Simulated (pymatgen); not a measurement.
# Diffraction lines of Li₂FeSiO₄

Li₂FeSiO₄ in the orthorhombic space group Pmn2₁; a = 6.278 Å, b = 5.351 Å and c = 4.972 Å. The X-ray powder pattern was calculated from the crystal structure from 0° to 40° for Cu Kα radiation (1.5418 Å) (kinematic theory, neutral, spherical atoms, the atoms at rest). Lines under 0.5 % of the strongest are left out.

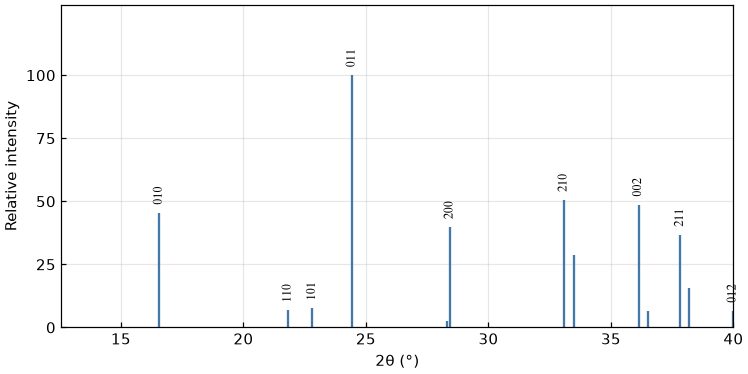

(011) dominates at 2θ = 24.44° (d = 3.643 Å). The next strongest, (210) at 33.09°, reaches 51 % of it. Towards low angles the pattern ends with (010) at 16.57°, from planes 5.351 Å apart. Seven lines reach a fifth of the strongest: (010), (011), (200), (210), (020), (002) and (211).

The nine strongest lines:

```
2θ (°)  d (Å)  hkl  planes  relative intensity
 16.57  5.351  010       2                  45
 22.82  3.898  101       4                   8
 24.44  3.643  011       4                 100
 28.44  3.139  200       2                  40
 33.09  2.707  210       4                  51
 33.49  2.676  020       2                  29
 36.13  2.486  002       2                  49
 37.84  2.378  211       8                  37
 38.20  2.356  021       4                  16
```

Cost of the run (pymatgen, X-ray powder pattern, Li2FeSiO4): 1.6 s of wall time on 1 thread of Arm Neoverse V1, shared host.
